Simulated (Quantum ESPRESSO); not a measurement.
# Unstable phonons of Si

Si in the tetragonal space group I4/mmm, a = 3.254 Å and c = 2.624 Å. Frequencies computed with LDA in Quantum ESPRESSO from force constants that density-functional perturbation theory gave on 4 × 4 × 4 wavevectors, at the computed lattice constants.

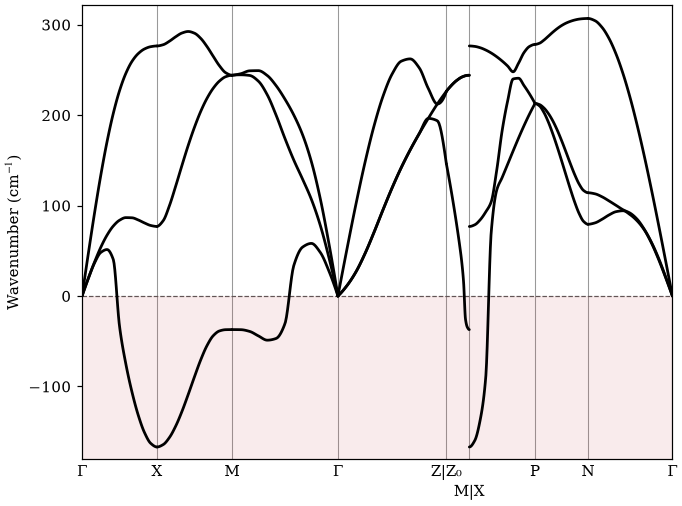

What lies below zero in the plot are imaginary frequencies. One branch dips below zero; the softest mode has 167i cm⁻¹, at X. In the harmonic approximation the energy therefore falls when the atoms are displaced along that mode, so this structure of Si isn't a minimum of the energy with LDA. Interpolated over the whole Brillouin zone, roughly 5 % of the modes are imaginary. Vibrations at finite temperature, which this calculation leaves out, can still hold such a structure together.

This is not the usual form of Si, which has the space group Fd3̄m.

Wall times in the study that this comes from, which may hold more runs than are used here (LDA, Si, 1 atom, k-mesh 16×16×16, cutoff 32 Ry), on shared hosts:

| program | run | q-mesh | hardware | wall time |
| --- | --- | --- | --- | --- |
| Quantum ESPRESSO's pw.x | SCF | – | 4 MPI ranks of Arm Neoverse V1 | 3.3 s |
| Quantum ESPRESSO's ph.x | phonons by linear response | 4×4×4 | 4 MPI ranks of Arm Neoverse V1 | 10 min |
| Quantum ESPRESSO's matdyn.x | phonon dispersion | 4×4×4 | 1 thread of Arm Neoverse V1 | 0.46 s |

Each time is that of one step. Some steps read the files of earlier runs, which need not all be listed here.

[This study's Quantum ESPRESSO runs used version 7.5.]
